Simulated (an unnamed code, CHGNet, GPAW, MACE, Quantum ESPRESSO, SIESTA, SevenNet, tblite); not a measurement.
# Quantum ESPRESSO on KH6C3NO5 (P2_1/c) (64 atoms): settings compared

How far do other settings of Quantum ESPRESSO move the forces in KH6C3NO5 (P2_1/c) (64 atoms)? One run of the same program serves as the yardstick.

Method: the method is named at each step, in Quantum ESPRESSO 7.5.

### Step 1. The structure

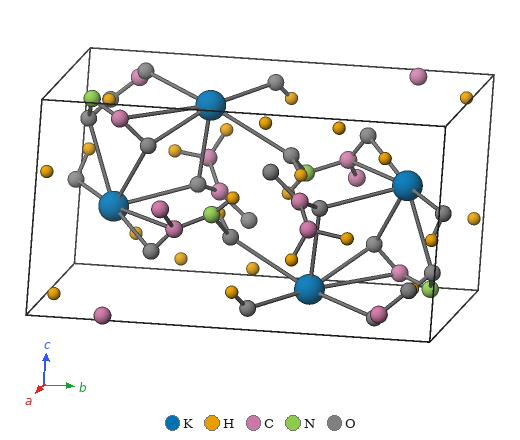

Start, viewed slightly off an axis; potassium blue, hydrogen orange, carbon pink, nitrogen green, oxygen grey. Bonds to atoms that aren't drawn are left out. Some periodic images of atoms are drawn too.

The cell holds 64 atoms: 4 K, 24 H, 12 C, 4 N and 20 O. Cell: a = 7.457 Å, b = 13.002 Å, c = 6.816 Å, α = 90.0°, β = 105.4°, γ = 90.0°. It derives from KH6C3NO5 (P2_1/c), repeated 1×1×1. KH6C3NO5, space group P2_1/c, structure from the Crystallography Open Database, 1 x 1 x 1 conventional cells; every coordinate displaced by a Gaussian of 0.01 Å; bonds to H set to neutron lengths (C-H 1.089, N-H 1.015, O-H 0.983, B-H 1.19 Å) where the listed ones are shorter. Then every atom was moved at random, 0.05 Å r.m.s. a Cartesian component (hydrogen 0.6 of that).

The yardstick, on the same geometry:

| Item | Value |
| --- | --- |
| method | Kohn-Sham DFT, PBE, SSSP efficiency 1.3.0 pseudopotentials, plane waves (Quantum ESPRESSO 7.5); sssp-pbe-1.3.0-efficiency, cutoffs 60/480 Ry, Γ point |
| r.m.s. force component | 2.014 eV/Å |
| longest force | 9.847 eV/Å |
| pressure | 1.7 GPa |
| gap (highest filled to lowest empty level) | 3.547 eV |
| time | 74 s on 2 MPI ranks of Arm Neoverse V2, shared host |
| CPU time | 2.5 min |

### Step 2. PBE, dojo-0.4.1-standard, 80/320 Ry

Method: Kohn-Sham DFT, PBE, PseudoDojo 0.4.1 standard norm-conserving pseudopotentials, plane waves.

Contents of pw.in:

```
&control
  calculation = 'scf'
  pseudo_dir = './pseudo'
  outdir = './tmp'
  disk_io = 'none'
  tprnfor = .true.
  tstress = .true.
/
&system
  ibrav = 0
  nat = 64
  ntyp = 5
  ecutwfc = 80
  ecutrho = 320
  nosym = .true.
  occupations = 'smearing'
  smearing = 'fd'
  degauss = 0.003675
/
&electrons
  conv_thr = 3.2e-07
  electron_maxstep = 100
  mixing_beta = 0.4
  mixing_mode = 'plain'
  diagonalization = 'david'
/
ATOMIC_SPECIES
K 39.098 K.upf
H 1.008 H.upf
C 12.011 C.upf
N 14.007 N.upf
O 15.999 O.upf
CELL_PARAMETERS angstrom
7.45700 0.00000 0.00000
0.00000 13.00200 0.00000
-1.81118 0.00000 6.57096
ATOMIC_POSITIONS crystal
K 0.49354 0.63839 0.07791
K 0.49071 0.14022 0.40100
K 0.49405 0.36167 0.89725
K 0.50933 0.86276 0.59056
H 0.97627 0.73521 0.95355
H 0.03137 0.23085 0.55864
H 0.03291 0.26555 0.06223
H 0.96676 0.77429 0.44276
H 0.97824 0.85450 0.82802
H 0.01695 0.35285 0.66833
H 0.00880 0.14755 0.16046
H 0.98465 0.64285 0.33300
H 0.55456 0.89896 0.12690
H 0.44802 0.39649 0.38909
H 0.43914 0.10440 0.87826
H 0.54685 0.60227 0.61620
H 0.23016 0.96173 0.94360
H 0.76317 0.46279 0.54481
H 0.77189 0.03979 0.05005
H 0.22982 0.53984 0.44859
H 0.87304 0.48889 0.13712
H 0.11976 0.99007 0.36021
H 0.12207 0.51846 0.85981
H 0.88021 0.01209 0.63912
H 0.81466 0.53533 0.91298
H 0.19254 0.03649 0.58189
H 0.18849 0.46142 0.07886
H 0.80885 0.96534 0.42158
C 0.85991 0.85424 0.07587
C 0.13895 0.36051 0.41193
C 0.13335 0.14187 0.91372
C 0.86384 0.63934 0.57401
C 0.01861 0.81588 0.97326
C 0.99953 0.31119 0.52960
C 0.98757 0.18708 0.01826
C 0.99592 0.68022 0.48119
C 0.19242 0.82471 0.10382
C 0.80164 0.32773 0.39220
C 0.80935 0.17477 0.88784
C 0.19316 0.67773 0.61147
N 0.29810 0.91462 0.06622
N 0.69407 0.40570 0.44371
N 0.71064 0.09190 0.94700
N 0.28856 0.58667 0.56212
O 0.69803 0.82593 0.01798
O 0.30949 0.32446 0.48184
O 0.30112 0.17451 0.98692
O 0.68731 0.67019 0.50390
O 0.90231 0.92806 0.20576
O 0.08840 0.43238 0.27471
O 0.08860 0.06911 0.79114
O 0.90139 0.56643 0.71058
O 0.26885 0.76518 0.24879
O 0.73519 0.26765 0.26612
O 0.72820 0.24046 0.75060
O 0.28115 0.73170 0.75162
[... 4 atom lines left out ...]
O 0.76387 0.51916 0.03961
O 0.21963 0.01292 0.44439
O 0.21432 0.48719 0.95221
O 0.77521 0.98540 0.54028
K_POINTS gamma
```

Run with:

```sh
OMP_NUM_THREADS=1 mpirun -np 2 pw.x -in pw.in > output.txt
```

The log of the run:

```text
Program PWSCF
     gamma-point specific algorithms are used
     Parallelization info
     sticks:   dense  smooth     PW     G-vecs:    dense   smooth      PW
     Min        4411    4411   1104               207839   207839   25992
     Max        4412    4412   1105               207840   207840   25993
     Sum        8823    8823   2209               415679   415679   51985
     bravais-lattice index     =            0
     lattice parameter (alat)  =      14.0917  a.u.
     unit-cell volume          =    4299.3196 (a.u.)^3
     number of atoms/cell      =           64
     number of atomic types    =            5
     number of electrons       =       248.00
     number of Kohn-Sham states=          149
     kinetic-energy cutoff     =      80.0000  Ry
     charge density cutoff     =     320.0000  Ry
     scf convergence threshold =      3.2E-07
     mixing beta               =       0.4000
     number of iterations used =            8  plain     mixing
     Exchange-correlation= PBE
                           (   1   4   3   4   0   0   0)
     crystal axes: (cart. coord. in units of alat)
               a(1) = (   1.000000   0.000000   0.000000 )
               a(2) = (   0.000000   1.743597   0.000000 )
               a(3) = (  -0.242883   0.000000   0.881180 )
     reciprocal axes: (cart. coord. in units 2 pi/alat)
               b(1) = (  1.000000 -0.000000  0.275634 )
               b(2) = (  0.000000  0.573527 -0.000000 )
               b(3) = (  0.000000  0.000000  1.134842 )
     PseudoPot. # 1 for K :
     Pseudo is Norm-conserving + core correction, Zval =  9.0
     PseudoPot. # 2 for H :
     Pseudo is Norm-conserving, Zval =  1.0
     PseudoPot. # 3 for C :
     Pseudo is Norm-conserving + core correction, Zval =  4.0
     PseudoPot. # 4 for N :
     Pseudo is Norm-conserving + core correction, Zval =  5.0
     PseudoPot. # 5 for O :
     Pseudo is Norm-conserving + core correction, Zval =  6.0
     atomic species   valence    mass     pseudopotential
     K                 9.00    39.09800     K ( 1.00)
     H                 1.00     1.00800     H ( 1.00)
     C                 4.00    12.01100     C ( 1.00)
     N                 5.00    14.00700     N ( 1.00)
     O                 6.00    15.99900     O ( 1.00)
     No symmetry found
   Cartesian axes
     number of k points=     1  Fermi-Dirac smearing, width (Ry)=  0.0037
                       cart. coord. in units 2pi/alat
        k(    1) = (   0.0000000   0.0000000   0.0000000), wk =   2.0000000
     Dense  grid:   207840 G-vectors     FFT dimensions: (  81, 144,  75)
     Initial potential from superposition of free atoms
     starting charge     247.9222, renormalised to     248.0000
     Starting wfcs are  188 randomized atomic wfcs
     Self-consistent Calculation
     iteration #  1     ecut=    80.00 Ry     beta= 0.40
     total energy              =   -1156.62080367 Ry
     estimated scf accuracy    <       7.16393930 Ry
     iteration #  2     ecut=    80.00 Ry     beta= 0.40
     total energy              =   -1157.72296406 Ry
     estimated scf accuracy    <       0.85116914 Ry
     iteration #  3     ecut=    80.00 Ry     beta= 0.40
     total energy              =   -1157.80426095 Ry
     estimated scf accuracy    <       0.21336543 Ry
     iteration #  4     ecut=    80.00 Ry     beta= 0.40
     total energy              =   -1157.81357955 Ry
     estimated scf accuracy    <       0.05312051 Ry
     iteration #  5     ecut=    80.00 Ry     beta= 0.40
     total energy              =   -1157.81770252 Ry
     estimated scf accuracy    <       0.00493697 Ry
     iteration #  6     ecut=    80.00 Ry     beta= 0.40
     total energy              =   -1157.81857132 Ry
     estimated scf accuracy    <       0.00065356 Ry
     iteration #  7     ecut=    80.00 Ry     beta= 0.40
     total energy              =   -1157.81867173 Ry
     estimated scf accuracy    <       0.00014204 Ry
     iteration #  8     ecut=    80.00 Ry     beta= 0.40
     total energy              =   -1157.81870129 Ry
     estimated scf accuracy    <       0.00001896 Ry
     iteration #  9     ecut=    80.00 Ry     beta= 0.40
     total energy              =   -1157.81870507 Ry
     estimated scf accuracy    <       0.00000337 Ry
     iteration # 10     ecut=    80.00 Ry     beta= 0.40
     total energy              =   -1157.81870598 Ry
     estimated scf accuracy    <       0.00000058 Ry
     iteration # 11     ecut=    80.00 Ry     beta= 0.40
     End of self-consistent calculation
          k = 0.0000 0.0000 0.0000 ( 25993 PWs)   bands (ev):
   -25.8400 -25.7900 -25.6726 -25.4898 -20.6645 -20.5504 -19.7915 -19.7500
   -19.6394 -19.2829 -18.9100 -18.8340 -18.7032 -18.5581 -18.1808 -17.8248
   -17.7458 -17.7091 -17.3666 -17.1590 -16.8879 -16.7781 -16.6739 -16.2407
   -14.0008 -13.5598 -13.3990 -13.3264 -11.6717 -11.6252 -11.5568 -11.0059
    -9.4163  -9.3886  -9.3693  -9.3461  -9.3161  -9.2758  -9.2219  -9.2075
    -9.2048  -9.0571  -9.0446  -9.0105  -8.0872  -7.9503  -7.8003  -7.0733
    -6.9849  -6.9405  -6.5567  -6.4841  -6.4596  -6.0802  -5.9214  -5.8204
    -5.7155  -5.5854  -5.4627  -5.3655  -5.2603  -5.1582  -5.0202  -4.6625
    -4.4962  -4.3316  -4.2790  -4.1701  -4.0677  -4.0550  -4.0225  -3.9418
    -3.8680  -3.6921  -3.6845  -3.5269  -3.4110  -3.3785  -3.2248  -3.1248
    -2.9997  -2.9557  -2.8273  -2.5545  -2.4212  -2.3388  -2.2691  -2.0598
    -1.9436  -1.7879  -1.6512  -1.5340  -1.4750  -1.4226  -1.2926  -0.8746
    -0.4318  -0.2154  -0.2002   0.0395   0.1093   0.1449   0.1953   0.2141
     0.3062   0.3431   0.3985   0.4526   0.4756   0.5141   0.5344   0.5586
     0.5856   0.6699   0.8856   1.0350   1.0605   1.0927   1.1667   1.3566
     1.4687   1.6231   1.8368   2.0050   5.5536   5.7192   5.9211   6.0181
     6.2020   6.3306   6.6036   6.7406   6.9831   7.6317   7.9887   8.1887
     8.3122   8.8177   8.9230   9.3087   9.4227   9.5437   9.6344   9.8332
     9.8977  10.1130  10.2310  10.2995  10.3981
     the Fermi energy is     3.9159 ev
!    total energy              =   -1157.81870610 Ry
     estimated scf accuracy    <       0.00000013 Ry
     smearing contrib. (-TS)   =      -0.00000000 Ry
     internal energy E=F+TS    =   -1157.81870610 Ry
     The total energy is F=E-TS. E is the sum of the following terms:
     one-electron contribution =    -607.15981546 Ry
     hartree contribution      =     408.63770437 Ry
     xc contribution           =    -311.33118096 Ry
     ewald contribution        =    -647.96541404 Ry
     convergence has been achieved in  11 iterations
     Forces acting on atoms (cartesian axes, Ry/au):
     atom    1 type  1   force =    -0.00075261    0.00075283    0.01380295
     atom    2 type  1   force =     0.00549926    0.00369721   -0.00026748
     atom    3 type  1   force =     0.00088952    0.00102458    0.00130542
     atom    4 type  1   force =    -0.00698983   -0.00691977    0.00148327
     atom    5 type  2   force =     0.01798675   -0.01054749   -0.01664516
     atom    6 type  2   force =    -0.00143161   -0.01483250   -0.00376294
     atom    7 type  2   force =    -0.01372693    0.01024638   -0.01381540
     atom    8 type  2   force =     0.00369338   -0.12041102    0.01766207
     atom    9 type  2   force =     0.02158224    0.01030177   -0.01557792
     atom   10 type  2   force =     0.00516566    0.01763820    0.03547749
     atom   11 type  2   force =    -0.00389946   -0.02701830    0.02518307
     atom   12 type  2   force =    -0.00068722    0.00417331    0.00779533
[...]
atom   60 type  5   force =     0.09820656   -0.01373274    0.03232392
     atom   61 type  5   force =     0.06705611    0.01128532   -0.06143546
     atom   62 type  5   force =     0.17949457    0.14112340    0.28462599
     atom   63 type  5   force =     0.14749865   -0.09752803    0.13480837
     atom   64 type  5   force =    -0.07285264   -0.00306721    0.02198712
     Total force =     1.063431     Total SCF correction =     0.000546
     Computing stress (Cartesian axis) and pressure
          total   stress  (Ry/bohr**3)                   (kbar)     P=       12.40
   0.00018702   0.00010600   0.00023561           27.51       15.59       34.66
   0.00010600  -0.00007808   0.00024447           15.59      -11.49       35.96
   0.00023561   0.00024447   0.00014389           34.66       35.96       21.17
     Message from routine punch:
     Nothing written, as per user request (disk_io='none')
```

The job ended after 53 s (2 MPI ranks of Arm Neoverse V2, shared host; peak memory 0.78 GiB; 1.8 min of CPU time).

Banners, paths, timers and routine set-up lines are dropped from the logs unmarked, and long logs keep their key lines alone; longer cuts are marked.

Numbers from this run, and their distance from the reference:

| Property | Result |
| --- | --- |
| r.m.s. force component | 1.973 eV/Å |
| r.m.s. difference of force components | 116.2 meV/Å |
| longest difference of force vectors | 558.9 meV/Å |
| force difference over r.m.s. force | 5.771 % |
| slope of forces against the reference's | 0.9785 |
| correlation of force components | 0.9985 |
| gap (highest filled to lowest empty level) | 3.549 eV |
| gap difference | 0.0011 eV |
| pressure | 1.24 GPa |
| pressure difference | -0.46 GPa |

Length of the force difference by element (eV/Å):

```tsv
element	atoms	mean	most
C	12	0.17	0.44
H	24	0.14	0.56
K	4	0.0052	0.0063
N	4	0.088	0.11
O	20	0.23	0.52
```

Levels nearest the highest filled one (eV from it): -1.42, -1.34, -1.12, -0.97, -0.94, -0.91, -0.84, -0.65, -0.54, -0.38, -0.17, 0.00, 3.55, 3.71, 3.92, 4.01, 4.20, 4.33, 4.60, 4.74, 4.98, 5.63, 5.98, 6.18.

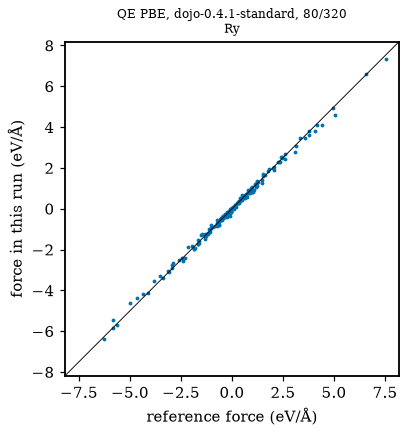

Force components against those of the reference; the line marks equality.

Local excerpt of 9 atoms (numbers count through the whole input) about O64, picked at random; x, y, z are measured from there.

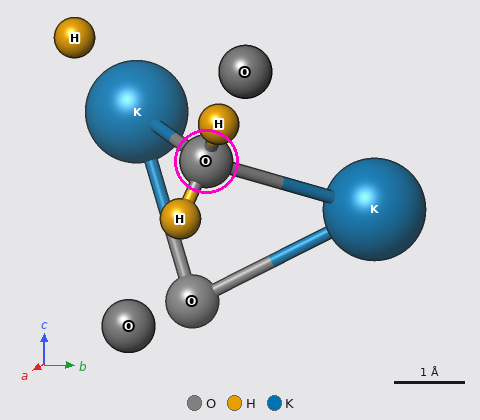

The atoms of the table, within 2.9 Å (arrows a, b, c point along x, y, z); some may hide others; the central atom is ringed.

```tsv
atom	x	y	z	distance (Å)	bonds	Fx	Fy	Fz (eV/Å)
O64	0.00	0.00	0.00	0.00	4	-1.87	-0.08	0.57
H28	0.47	-0.26	-0.78	0.95	1	1.12	-0.41	-1.24
H24	0.60	0.35	0.65	0.95	1	0.91	0.54	0.55
K4	-2.07	-1.59	0.33	2.64	8	-0.18	-0.18	0.04
O51	1.88	1.09	1.65	2.73	1	0.01	-0.57	-1.01
H9	0.99	-1.70	1.89	2.73	1	0.55	0.26	-0.40
O49	1.55	-0.75	-2.20	2.79	1	0.77	-0.15	0.10
K2	-1.87	2.01	-0.92	2.90	8	0.14	0.10	-0.01
O57	-1.66	-0.65	-2.34	2.94	4	0.66	1.07	1.43
```

Forces lie 5.8 % from the reference's, at 0.71 times its CPU time.

### Step 3. Outcome

```yaml
force_difference_from_the_reference: QE PBE, dojo-0.4.1-standard, 80/320 Ry, 5.8 %
its_cpu_time: 1.8 min
```

PBE on plane waves or a grid with other potentials, cutoffs or grids differs from the reference by 5.8 % (QE PBE, dojo-0.4.1-standard, 80/320 Ry) of the r.m.s. force; this holds the reference's own error, so differences of a few per cent don't tell which side is nearer the exact PBE result. PBE gaps agree with the reference's 3.55 eV within 0.002 eV. These are spacings on the run's k-points, which needn't hold the band edges. The reference's pressure holds the uncorrected Pulay stress of its 60 Ry basis, so small pressure differences, and their order, may be the reference's own error. The reference's stress is far from hydrostatic: its diagonal is 3.1, -0.8, 2.7 GPa, compression counted positive. The reference's PBE has no dispersion term, which matters for the binding between molecules or layers. The published positions, changed by the recipe (random displacements or longer bonds to H), lie far from the minimum at this level of theory. The reference's pressure of 1.7 GPa belongs to a cell and atoms that aren't relaxed at this level. The electronic-structure runs sample only Γ, in a cell whose shortest periodic width is 7 Å.

[Also dropped from logs without a mark: logging warnings of Python, and SIESTA's first energy breakdown and zero terms.]

[Logs are printed without paths, hosts, clocks, repeated set-up lines and the standing remarks that a program may print on its own settings, such as how far it seeks lower states.]

[Hosts, paths, dates, database ids (printed as entryN), source tags and the programs' standing remarks are cut or masked in the printed files.]
